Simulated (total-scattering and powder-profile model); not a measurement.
# K₃HS₂O₈ on a powder diffractometer, simulated

K₃HS₂O₈ in the monoclinic space group C2/c, a = 14.701 Å, b = 5.681 Å, c = 9.778 Å and β = 103.1°. The scan is simulated, not measured: kinematic lines for Cu Kα₁ radiation, an instrument's peak width, crystallites of 40 nm and a microstrain of 0.1 %, a background and counting noise; each point is the mean of two steps.

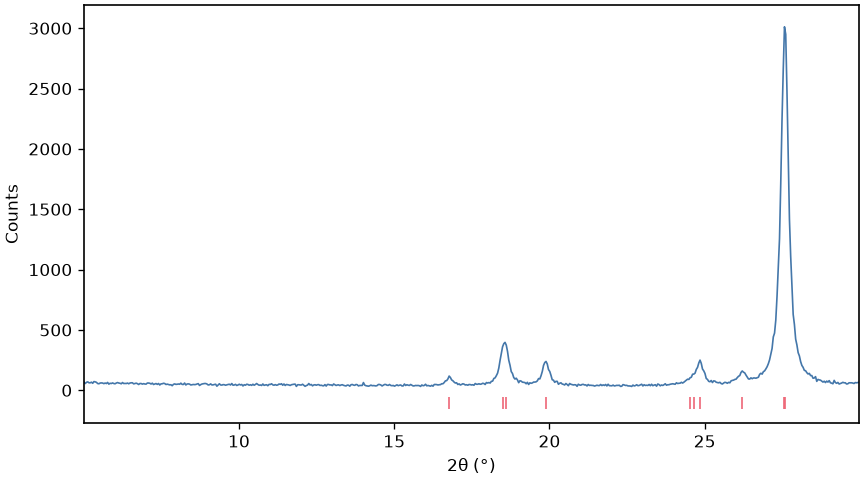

The ticks mark the lines that reach 0.4 % of the strongest. Of the eight that reach 3 % of the strongest, six form maxima of their own and two merge with neighbours. The highest peak, at 27.59°, is made mainly by two lines that merge: (311) and (402̄). Between the peaks the scan holds about 38 counts, which scatter by about 4 by chance, so lines under some 0.4 % of the highest peak are lost in noise.
